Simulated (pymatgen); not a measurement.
# V₅Si₃ in two crystal structures

V₅Si₃ is shown here in two structures: tetragonal I4/mcm with a = 9.429 Å and c = 4.756 Å, and hexagonal P6₃/mcm with a = 7.135 Å and c = 4.842 Å. Both X-ray powder patterns were calculated from the crystal structure from 10° to 70° for Co Kα radiation (1.7903 Å) (kinematic theory, neutral, spherical atoms, the atoms at rest). Lines under 2 % of the strongest are left out.

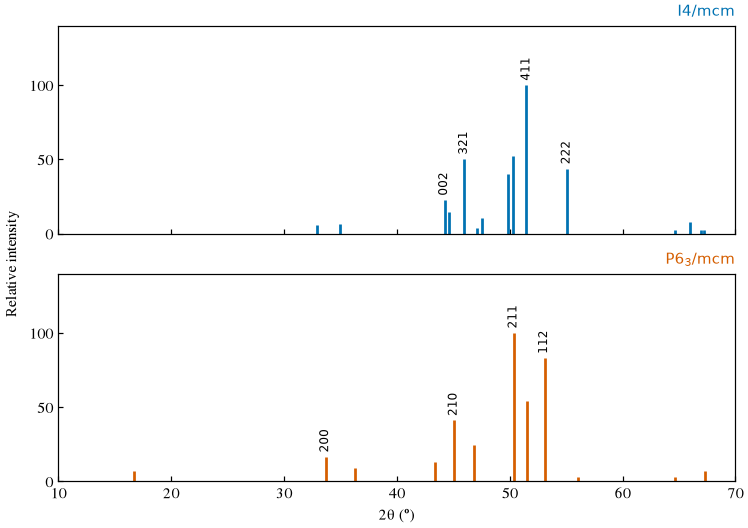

A line at 45.99° (50 %) points to I4/mcm: P6₃/mcm has none within 0.6° of it. A line at 53.08° (83 %) points to P6₃/mcm: I4/mcm has none within 0.6° of it. The I4/mcm form takes 13.2 Å³ an atom, the P6₃/mcm form 13.3 Å³. The simulation doesn't tell which of the two is stable.

Run times and hardware (pymatgen, X-ray powder pattern, V5Si3): 2 runs, 1.8 s each, on 1 thread of Arm Neoverse V2, shared host.
